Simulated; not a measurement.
# Bands of HfSeS along high-symmetry lines

HfSeS (space group P3m1, No. 156), with a = 3.625 Å and c = 5.874 Å. These bands were calculated with the PBEsol functional (a plane-wave cutoff of 420 eV and 12 × 12 × 6 k-points). Dots are the computed points. Zero is the top of the valence band.

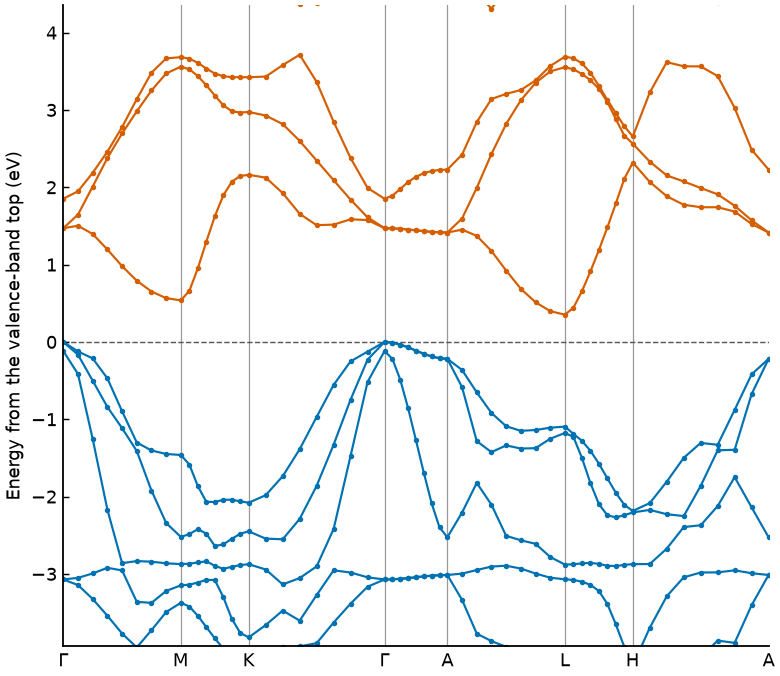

Along this path the valence-band top lies at Γ and the conduction-band bottom at L. The gap between them is 0.35 eV and indirect; the smallest vertical gap is 1.45 eV, at L. The run leaves out spin–orbit coupling, which for Hf splits and shifts bands noticeably. Whether HfSeS takes this structure at room conditions isn't tested here.

Measured cost of the runs behind these results (PBEsol+D4, HfSeS, 3 atoms, k-mesh 12×12×6, cutoff 420 eV), all on 2 threads of Intel Xeon Platinum 8488C (Sapphire Rapids), shared host:

| run | dense mesh | wall time |
| --- | --- | --- |
| cell relaxation | – | 13 s |
| SCF, dense-mesh levels and bands, from a saved state | 18×18×10 | 20 s |
